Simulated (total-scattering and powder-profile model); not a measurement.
# Peak widths in the powder pattern of ZnAg: size and strain

ZnAg in the orthorhombic space group Cmmm, with a = 3.102 Å, b = 4.599 Å and c = 4.429 Å (computed by DFT). The lines were simulated for Cu Kα₁ and Kα₂ radiation with everything equal but the crystallites: large ones, ones of 50 nm and 12 nm, and ones with a microstrain of 0.2 %. The left panel shows the shape that the simulation gives one line, without its neighbours; the right one shows the widths of all lines. All widths are those of the Kα₁ line alone; the Kα₂ line beside it widens the peak that is measured.

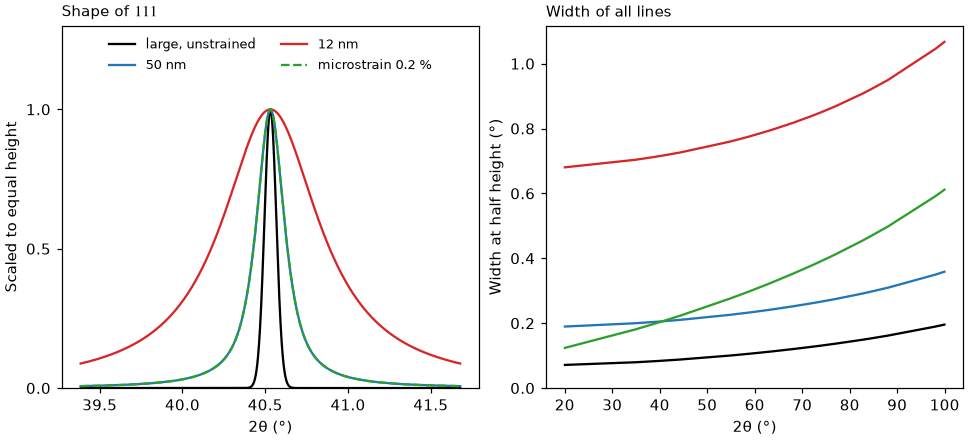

(111) at 40.5° is 0.084° wide for large, unstrained crystallites, which is the instrument's share, and 0.716° for crystallites of 12 nm. Scherrer's formula D = 0.9λ/(β cos θ), with the difference of 0.632° as β, gives 13.4 nm against the 12 nm put in; the two widths don't simply add, since the instrument's part is Gaussian and that of the size Lorentzian. Microstrain, a spread of the lattice constants, broadens lines by 4ε tan θ and so acts most at high angles (0.124° to 0.611° wide over this range at 0.2 %), while the size broadens them by 1/cos θ, nearly evenly at low angles. That difference tells the two apart. The run says nothing on whether this crystal structure is the stable one.
